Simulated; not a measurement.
# Zr_Sn in SnO2 (P4_2/mnm): charge-transition levels and formation energies

Charge states of Zr_Sn in SnO2 (P4_2/mnm), set against the band edges. Model: a cell of 72 host atoms with 1 Sn taken out and 1 Zr put in.

Program: an electronic-structure code. Level of theory: place-levels on r2SCAN runs: charge-transition levels and formation energies with image-charge correction and potential alignment at the atomic sites; PAW set soft_1. Results are calculated unless marked as measured.

The experiments to compare with:

“Study on the Photocatalytic Properties of Flower-Shaped SnO2” (2022, pmc:9565917) quotes from earlier work for SnO2, rutile (bulk crystal): band gap (experimental gap quoted from earlier work) 3.6 eV [literature value quoted in passing in the paper's theory part; sample, method and …].

**1. Starting point**

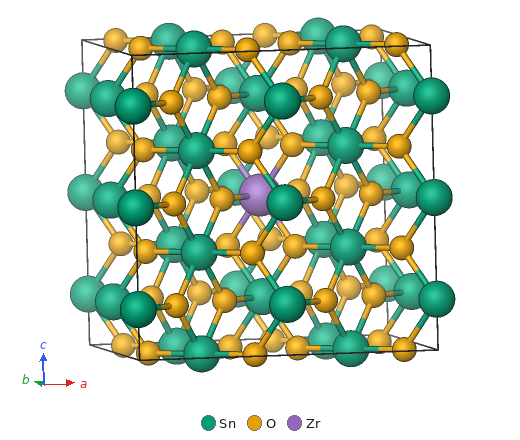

The starting structure, seen slightly off an axis (tin teal, oxygen orange, zirconium purple). Some periodic images of atoms are drawn too.

The cell holds 72 atoms: 23 Sn, 48 O and 1 Zr. Cell: a = 9.516 Å, b = 9.516 Å, c = 9.602 Å, α = 90.0°, β = 90.0°, γ = 90.0°. It derives from SnO2 (space group P4_2/mnm). Nearest the centre at fractional (0.500, 0.500, 0.667): Zr68 at 0.00 Å, O71 at 2.06 Å, O18 at 2.06 Å, O28 at 2.07 Å, O45 at 2.07 Å, O34 at 2.07 Å, O51 at 2.07 Å, Sn62 at 3.20 Å.

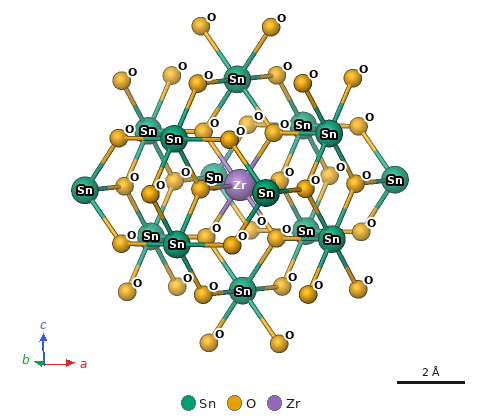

The atoms within 5 Å of the centre.

Coordinates:

```xyz
72
Lattice="9.5155 0.0000 0.0000 0.0000 9.5155 0.0000 0.0000 0.0000 9.6020" Properties=species:S:1:pos:R:3 pbc="T T T"
Sn    2.3789    2.3789    1.6003
Sn    0.0000    0.0000    0.0000
O     0.9233    3.8345    1.6003
O     3.8345    0.9233    1.6003
O     1.4556    1.4556    0.0000
O     3.3022    3.3022    0.0000
Sn    2.3789    2.3789    4.8010
Sn    0.0000    0.0000    3.2007
O     0.9233    3.8345    4.8010
O     3.8345    0.9233    4.8010
O     1.4556    1.4556    3.2007
O     3.3022    3.3022    3.2007
Sn    2.3789    2.3789    8.0017
Sn    0.0000    0.0000    6.4014
O     0.9233    3.8345    8.0017
O     3.8345    0.9233    8.0017
O     1.4556    1.4556    6.4014
O     3.3022    3.3022    6.4014
Sn    2.3789    7.1366    1.6003
Sn    0.0000    4.7578    0.0000
O     0.9233    8.5922    1.6003
O     3.8345    5.6810    1.6003
O     1.4556    6.2134    0.0000
O     3.3022    8.0599    0.0000
Sn    2.3789    7.1366    4.8010
Sn    0.0000    4.7578    3.2007
O     0.9233    8.5922    4.8010
O     3.8345    5.6810    4.8010
O     1.4556    6.2134    3.2007
O     3.3022    8.0599    3.2007
Sn    2.3789    7.1366    8.0017
Sn    0.0000    4.7578    6.4014
O     0.9233    8.5922    8.0017
O     3.8345    5.6810    8.0017
O     1.4556    6.2134    6.4014
O     3.3022    8.0599    6.4014
Sn    7.1366    2.3789    1.6003
Sn    4.7578    0.0000    0.0000
O     5.6810    3.8345    1.6003
O     8.5922    0.9233    1.6003
O     6.2134    1.4556    0.0000
O     8.0599    3.3022    0.0000
Sn    7.1366    2.3789    4.8010
Sn    4.7578    0.0000    3.2007
O     5.6810    3.8345    4.8010
O     8.5922    0.9233    4.8010
O     6.2134    1.4556    3.2007
O     8.0599    3.3022    3.2007
Sn    7.1366    2.3789    8.0017
Sn    4.7578    0.0000    6.4014
O     5.6810    3.8345    8.0017
O     8.5922    0.9233    8.0017
O     6.2134    1.4556    6.4014
O     8.0599    3.3022    6.4014
Sn    7.1366    7.1366    1.6003
Sn    4.7578    4.7578    0.0000
O     5.6810    8.5922    1.6003
O     8.5922    5.6810    1.6003
O     6.2134    6.2134    0.0000
O     8.0599    8.0599    0.0000
Sn    7.1366    7.1366    4.8010
Sn    4.7578    4.7578    3.2007
O     5.6810    8.5922    4.8010
O     8.5922    5.6810    4.8010
O     6.2134    6.2134    3.2007
O     8.0599    8.0599    3.2007
Sn    7.1366    7.1366    8.0017
Zr    4.7578    4.7578    6.4014
O     5.6810    8.5922    8.0017
O     8.5922    5.6810    8.0017
O     6.2134    6.2134    6.4014
O     8.0599    8.0599    6.4014
```

Known beforehand: the electronic dielectric constant, (4.60, 4.60, 4.91), and the static one, (13.48, 13.48, 10.42), from a response run on this crystal (DFPT, PBEsol) at that run's own cell.

The cell's shortest repeat is 9.5 Å.

**2. Charge states**

Levels follow from differences of total energies between charge states, each relaxed by itself.

Random displacements of about 0.05 Å break the site symmetry at the start, so that the relaxation can reach a distorted minimum if there is one. Forces are taken at one point at (¼, ¼, ¼). The cell holds 1 electron more than the neutral one, with a uniform background that keeps it neutral on the whole. The electron count is odd, so at least one spin is unpaired; this run locks the moment at 1 μB.

The sampling was tested on the host first: at the k-points planned (1x1x1 shifted 0.25 0.25 0.25) its energy lies 0.000 eV an atom from the dense-mesh value, under the bound of 0.02 eV set for this test; that bounds the host's error, not the defect's.

One state's input; the others differ in charge, spin, start and seed, and in occupations where the table says so.

The input, qm1_M1.relax/input.yaml:

```yaml
crystal:
  lattice:
    - [4.75775154, 0.0, 0.0]
    - [0.0, 4.75775154, 0.0]
    - [0.0, 0.0, 3.20068146]
  atoms:
    - { symbol: Sn, position: [0.5, 0.5, 0.5] }
    - { symbol: Sn, position: [0.0, 0.0, 0.0] }
    - { symbol: O, position: [0.19405723, 0.80594277, 0.5] }
    - { symbol: O, position: [0.80594277, 0.19405723, 0.5] }
    - { symbol: O, position: [0.30594277, 0.30594277, 0.0] }
    - { symbol: O, position: [0.69405723, 0.69405723, 0.0] }
  supercell: [2, 2, 3]
  defects: [{ substitution: { at: 67, symbol: Zr } }]
total_charge: -1
basis:
  ecutwfc: 500
  xc_grid: 2
hamiltonian:
  xc: r2scan
  pseudopotentials: { kind: paw, paw: { folder: soft_1 } }
kpoints:
  mp_grid: { grid: [1, 1, 1], shift: [0.25, 0.25, 0.25] }
magnetization:
  spin_polarized: true
  initial_magnetization: 1
  spin_locking: { lock_magnetization: hard }
scf:
  occupations: { method: fixed }
  max_iter: 60
output:
  forces: true
  charged_corrections: { epsilon: [4.6, 4.6, 4.91], static_epsilon: [13.48, 13.48, 10.42] }
relax:
  f_tol: 0.02
  max_steps: 80
  random_displacement: { amplitude: 0.05, seed: 8767 }
checkpoint:
  write: "../qm1_M1.relax.run"
  compress: false
  write_wavefunctions: true
  write_every: 100000
```

Run with:

```console
$ dft run input.yaml --threads 4 --pin off --max-ram 15073MiB --backend cpu --events-out ev --progress --plain --runs-dir out
```

The relaxed structure is kept and the sampling changed to a 2×2×2 shifted mesh.

The run of this state that the levels use, under r2SCAN:

The input, qm1_M1.point/input.yaml:

```yaml
crystal:
  checkpoint: "../qm1_M1.relax.run"
  host: checkpoint
total_charge: -1
basis:
  ecutwfc: 500
  xc_grid: 2
hamiltonian:
  xc: r2scan
  pseudopotentials: { kind: paw, paw: { folder: soft_1 } }
kpoints:
  mp_grid: { grid: [2, 2, 2], shift: [0.5, 0.5, 0.5] }
magnetization:
  spin_polarized: true
  initial_magnetization: 1
  spin_locking: { lock_magnetization: hard }
scf:
  occupations: { method: fermi_dirac, width: 0.01 }
  max_iter: 60
output:
  forces: true
  eigenvalues: true
  charged_corrections:
    epsilon: [4.6, 4.6, 4.91]
    static_epsilon: [13.48, 13.48, 10.42]
    defect_position: [0.5, 0.5, 0.666667]
  eigenstates: { localisation: true }
  populations: true
  efg: {}
  band_densities: [{ bands: [v1, v1] }, { bands: [c1, c1] }]
  write_density: true
  write_potential: true
  volumetric_format: npy
  elf: true
checkpoint:
  read: "../qm1_M1.relax.run"
  write: "../qm1_M1.point.run"
  compress: false
  write_wavefunctions: false
  write_every: 100000
```

Relaxations under r2SCAN at one point at (¼, ¼, ¼); times on 4 threads of Arm Neoverse V1, shared host:

```
charge  moment (μB)  occupations    outcome  steps  largest displacement against the far atoms (Å)     time
    −1            1        fixed  converged      5                                            0.03  7.2 min
     0            0        fixed  converged      5                                            0.03  2.9 min
    +1            1        fixed  converged      4                                            0.03  5.8 min
```

Single points under r2SCAN at a 2×2×2 shifted mesh; times on 4 threads of Arm Neoverse V1, shared host:

```csv
charge,moment (μB),occupations,outcome,time
−1,1,fermi-dirac,converged,7.9 min
0,0,fermi-dirac,converged,3 min
+1,1,fermi-dirac,converged,7.3 min
```

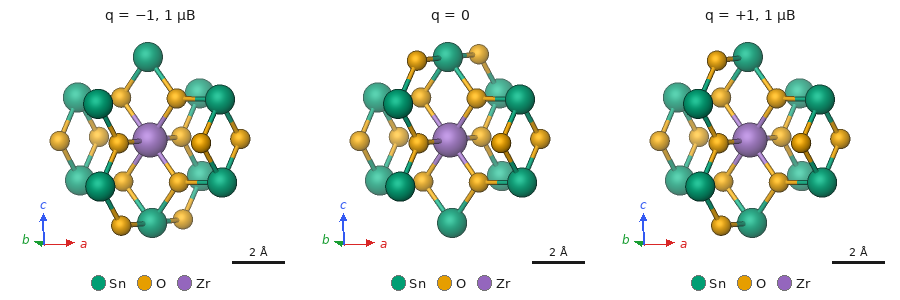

The structures near the centre after relaxation with r2SCAN, by charge.

Distances (Å) from Zr68 to the nearest atoms after relaxation with r2SCAN:

```csv
charge,moment (μB),1.,2.,3.,4.,5.,6.
−1,1,O 2.08,O 2.08,O 2.09,O 2.09,O 2.09,O 2.09
0,0,O 2.09,O 2.09,O 2.09,O 2.09,O 2.09,O 2.09
+1,1,O 2.09,O 2.09,O 2.10,O 2.10,O 2.10,O 2.10
```

**3. Placing the levels, r2SCAN**

A charged cell interacts with its images and the background, and its potential has another zero than the host's. place-levels removes the first by a point-charge model, screened by the static dielectric constant since the ions have relaxed around the charge, and the second by comparing potentials at atoms far from the defect.

The host is a run of the defect-free crystal in the same cutoffs, grids and k-points, so that basis and sampling errors cancel in part in the differences. The host is run in a cell of 6 atoms on a matching mesh. Its band edges are searched through the zone by a band path, so the gap is smaller than, or equal to, that on the mesh. Chemical potentials are energies per atom of Sn (alpha-Sn (diamond)) and Zr (hcp), run with the same functional and cutoff.

The input, levels.point.yaml:

```yaml
host:
  run: host.point.run
states: [qm1_M1.point.run, q0.point.run, qp1_M1.point.run]
geometry_from:
  qm1_M1.point.run: qm1_M1.relax.run
  q0.point.run: q0.relax.run
  qp1_M1.point.run: qp1_M1.relax.run
  host.point.run: host.relax.run
chemical_potentials:
  Sn:
    energy: -6038.703821
    dataset: <sha256 of the dataset>
  Zr:
    energy: -4195.051571
    dataset: "<sha256 of the dataset>"
epsilon: [4.6, 4.6, 4.91]
static_epsilon: [13.48, 13.48, 10.42]
vertical:
  - { from: qm1_M1.point.run, to: qm1_M1.point_neutral.run }
  - { from: qp1_M1.point.run, to: qp1_M1.point_neutral.run }
```

Run with:

```console
$ dft place-levels levels.point.yaml -- --threads 4 --pin off --max-ram 15073MiB
```

Numbers of over 12 decimals in the logs are rounded to 6 here.

What it wrote:

```text
[... repeated set-up lines and file paths are left out, and long positions are rounded to six places ...]
(+1/0) 0.005 eV beneath the valence edge (-0.241 eV without the band-filling correction), in the valence band
(0/-1) 1.811 eV above the valence edge (+3.041 eV without the band-filling correction), in the conduction band
formation energy of charge +1: -5.185 eV with the Fermi level at the valence edge
formation energy of charge 0: -5.190 eV with the Fermi level at the valence edge
formation energy of charge -1: -3.379 eV with the Fermi level at the valence edge
vertical -1 to 0: no energy, since no alignment is typed
  the change from vertical[0].from (qm1_M1.point.run) to vertical[0].to (qm1_M1.point_neutral.run): by its potential at epsilon [4.6, 4.6, 4.91] it stands at 1.000 0.000 0.167, with an rms radius of about 6.5 Å (3.7 3.7 3.9 Å across the planes of the cell's [...]
vertical +1 to 0: no energy, since no alignment is typed
  the change from vertical[1].from (qp1_M1.point.run) to vertical[1].to (qp1_M1.point_neutral.run): by its potential at epsilon [4.6, 4.6, 4.91] it is spread over the cell along a vector, with an rms radius of about 7.9 Å (4.6 4.6 4.4 Å across the planes of [...]
  edges by r2scan, gap 1.795 eV; the host is sampled to repeats of 26.91 Å
  the defect's cells are sampled to repeats of 26.91 Å, like sampling
  charge +1: -170401.0475 eV with its correction of +0.104 eV, at epsilon [13.48, 13.48, 10.42], aligned at sites: -0.0674 eV, mean over 37 atomic sites at or beyond 4.76 Å from the defect at [0.5000, 0.5000, 0.6667], with -0.002865 for the charge's moments [...]
  charge 0: +0.000 eV for its dipole among its images, +0.000 omitted
  charge -1: -170380.3800 eV with its correction of +0.047 eV, at epsilon [13.48, 13.48, 10.42], aligned at sites: +0.1251 eV, mean over 37 atomic sites at or beyond 4.76 Å from the defect at [0.5000, 0.5000, 0.6667], with -0.001105 for the charge's moments [...]
  of states[2] (qp1_M1.point.run): it parts from the run at its places by a charge that spreads by about 4.6 Å along one vector (1.6 Å or more is wide), by its potential at epsilon [4.6, 4.6, 4.91], taken for that of held ions (one typed too small widens it), [...]
  of states[0] (qm1_M1.point.run): it parts from the run at its places by a charge that spreads by about 3.9 Å along one vector (1.7 Å or more is wide), by its potential at epsilon [4.6, 4.6, 4.91], taken for that of held ions (one typed too small widens it), [...]
  of vertical[0].from (qm1_M1.point.run): stability_check_not_made; [...]
  of vertical[1].from (qp1_M1.point.run): stability_check_not_made; [...]
```

Elapsed: 0.45 s, on 4 threads of Arm Neoverse V1, shared host.

Levels between the charges placed, in eV above the valence top:

```csv
,gap (eV),(+1/0),(0/−1)
r2SCAN,1.80,0.00,1.81
```

Corrections by state:

```csv
charge,moment (μB),image terms and alignment (eV),band filling (eV),ε used,"over the lowest of its charge, as the program ranks them, band filling apart (eV)"
+1,1.0,0.104,-0.236,"principal values (10.42, 13.48, 13.48)",0.000
0,0.0,0.000,-,-,0.000
−1,1.0,0.047,-1.230,"principal values (10.42, 13.48, 13.48)",0.000
```

The charged structures listed were also run neutral, and place-levels reads from each pair, by the potential or the spins, how wide the charge is by which they differ; that can be the carrier of either run.

```csv
charge,rms radius (Å),spread where it is widest against the cell (Å),wide from (Å),reading
+1,7.9,4.60,1.65,wide
−1,6.5,3.94,1.66,wide
```

The neutral runs of these pairs need not share the spin of the lowest neutral state, and very wide values only mean spread over the cell.

From the program's caveats on the states, each cut to its opening words:

- charge +1 (1 μB): it parts from the run at its places by a charge that spreads by about 4.6 Å along one vector (1.6 Å or more is wide), by its potential at epsilon [4.6, 4.6, [...]
- charge +1 (1 μB): a band-filling correction moves a carrier to the host's band edge, which changes its energy by -0.236 eV
- charge +1 (1 μB), −1 (1 μB): flagged: stability check not made
- charge −1 (1 μB): it parts from the run at its places by a charge that spreads by about 3.9 Å along one vector (1.7 Å or more is wide), by its potential at epsilon [4.6, 4.6, [...]
- charge −1 (1 μB): a band-filling correction moves a carrier to the host's band edge, which changes its energy by -1.230 eV

The host's formation energy from the elements is -1.867 eV per atom; it sets how far the chemical potentials can move.

Formation energies (eV), O-rich (Δμ(O) = 0.00 eV, Δμ(Sn) = -5.60 eV, Δμ(Zr) = 0.00 eV):

```csv
charge,Fermi level at the valence top,at the conduction bottom
+1,-10.79,-8.99
0,-10.79,-10.79
−1,-8.98,-10.78
```

Formation energies (eV), Sn-rich (Δμ(Sn) = 0.00 eV, Δμ(O) = -2.80 eV, Δμ(Zr) = 0.00 eV):

```csv
charge,Fermi level at the valence top,at the conduction bottom
+1,-5.18,-3.39
0,-5.19,-5.19
−1,-3.38,-5.17
```

Charge transition levels, in eV, zero at the valence-band top of the host:

|  | conduction bottom | valence top |
| --- | --- | --- |
| Zr_Sn | 1.80 | 0.00 |

```
        level  energy (eV)
Zr_Sn  (+1/0)         0.00
Zr_Sn  (0/−1)         1.81
```

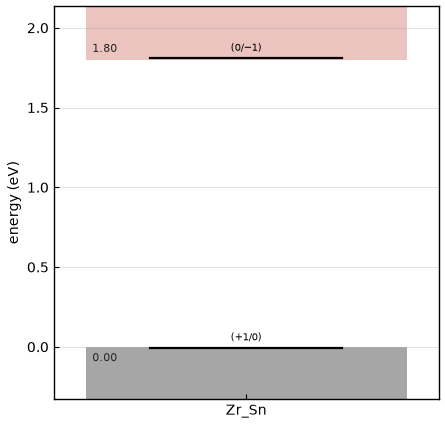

Charge transition levels. Shaded: valence and conduction bands.

**4. The same at the relaxations' own k-points**

The relaxations' own energies give the levels at their sampling, for comparison.

The input, levels.relax_mesh.yaml:

```yaml
host:
  run: host.relax.run
states: [qm1_M1.relax.run, q0.relax.run, qp1_M1.relax.run]
chemical_potentials:
  Sn:
    energy: -6038.703821
    dataset: <sha256 of the dataset>
  Zr:
    energy: -4195.051571
    dataset: "<sha256 of the dataset>"
```

Run with:

```console
$ dft place-levels levels.relax_mesh.yaml -- --threads 4 --pin off --max-ram 15073MiB
```

What it wrote:

```text
[...]
formation energy of charge +1: -5.187 eV with the Fermi level at the valence edge
formation energy of charge 0: -5.192 eV with the Fermi level at the valence edge
formation energy of charge -1: -3.381 eV with the Fermi level at the valence edge
  edges by r2scan, gap 1.795 eV; the host is sampled to repeats of 13.46 Å
[... the lines on each state left out ...]
```

Wall time 0.14 s (4 threads).

Levels between neighbouring charges, in eV above the valence top:

```csv
,gap (eV),(+1/0),(0/−1)
"one point at (¼, ¼, ¼)",1.80,-0.01,1.81
a 2×2×2 shifted mesh,1.80,0.00,1.81
```

Going from one point at (¼, ¼, ¼) to a 2×2×2 shifted mesh moves formation energies against the elements by up to 0.00 eV; band-filling terms, which differ between samplings, are in these energies.

**5. What came out**

| Quantity | Value |
| --- | --- |
| gap of the host | 1.80 eV (r2SCAN) |
| level (plus 1/0) | 0.00 eV below the valence top (-0.24 eV above the valence top without the band-filling term) |
| level (0/minus 1) | 1.81 eV above the valence top, past the conduction bottom (3.04 eV above the valence top without the band-filling term) |
| lowest of the charges placed, just above the valence top (0.02 eV) | 0 |
| lowest of the charges placed, just below the conduction bottom (0.02 eV) | 0 |
| lowest formation energy at mid-gap of the charges run, O-rich | -10.79 eV |
| lowest formation energy at mid-gap of the charges run, Sn-rich | -5.19 eV |

**Reading.** Of the charges placed (−1, 0 and +1), 0 is the lowest from 0.02 eV above the valence top to 0.02 eV below the conduction bottom, a gap of 1.80 eV. States placed: +1 at 1 μB; 0 at 0 μB; −1 at 1 μB. Other spin states or structures, where not listed, weren't placed. The program finds carriers beyond a band edge of the host and adds a band-filling term at charge −1 (-1.23 eV) and +1 (-0.24 eV); steps to such a charge show no bound level, and a defect level inside a band would be read the same way. Zr is taken at its element; compounds, which aren't counted here, bound the chemical potentials and would shift these formation energies. The lowest formation energy (O-rich and Sn-rich) is negative across the gap, so the defect would form by itself: these chemical potentials lie beyond what competing compounds allow, or the host is unstable against it. Going from one point at (¼, ¼, ¼) to a 2×2×2 shifted mesh moves formation energies against the elements by up to 0.00 eV; band-filling terms, which differ between samplings, are in these energies. Limits: r2SCAN makes the gap too small and tends to spread out bound carriers; where a gas molecule sets a chemical potential or the host's formation energy, its binding is uncorrected; spin–orbit coupling, which can matter with heavy atoms, is left out.

Computed beside measured:

| quantity | measured | r2SCAN |
| --- | --- | --- |
| band gap (least gap of the host) (eV) | 3.6 | 1.80 (-1.80 eV) |

Measured values from pmc:9565917 (2022).

How well it matches: The band gap is off by -1.80 eV. Local and semilocal functionals usually give gaps below the measured ones. Spin-orbit coupling, left out here, can change the gap with such heavy elements. Zero-point and thermal motion shift the measured gap.

[Logs are printed without paths, hosts, clocks, repeated set-up lines and the standing remarks that a program may print on its own settings, such as how far it seeks lower states.]

[Hosts, paths, dates, database ids (printed as entryN), source tags and the programs' standing remarks are cut or masked in the printed files.]

[Where a table of states has a column of steps, it counts the stored structures, which are thinned; the runs took as many ionic steps or more.]

[A defect's name tells the site on which it was built; relaxed atoms can leave that site.]

[For some hosts the program warned that the k-mesh of the response run may be too coarse for force constants and the static dielectric constant; such warnings are not shown here.]
